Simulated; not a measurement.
# Infrared lines of BN

BN (space group Fmm2, No. 42), with a = 2.490 Å, b = 6.545 Å and c = 4.307 Å. The modes were computed with LDA by linear response (a plane-wave cutoff of 420 eV and 12 × 12 × 12 k-points). Each line is drawn with a width of 8 cm⁻¹, chosen for the plot; the lines are those of transverse modes, and the longitudinal ones of polar modes lie higher.

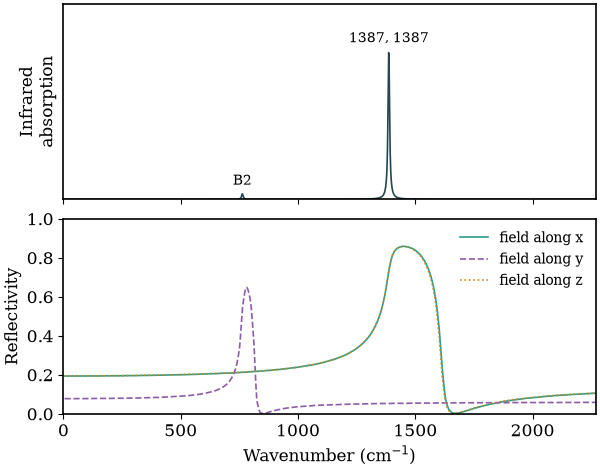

**At which wavenumber is the strongest infrared line?** 1387.2 cm⁻¹.

**How many lines does the infrared spectrum show, counting those above 3 % of the strongest?** Three, although there are 3 optical modes at the zone centre.

```
frequency (cm⁻¹)  modes  infrared (strongest = 100)
           762.6      1                         7.2
          1386.6      1                         100
          1387.2      1                         100
```

With the field along x more than 80 % of the light is reflected from about 1400 to 1530 cm⁻¹: the reststrahlen band. The reflectivity treats each mode as an oscillator whose damping is assumed to be 2 % of its frequency.

This is not the usual form of BN, which has the space group P6₃/mmc.

The run (DFPT phonons, LDA, BN, 2 atoms, k-mesh 12×12×12, cutoff 420 eV) took 27 s on 4 threads of Arm Neoverse V2, shared host.
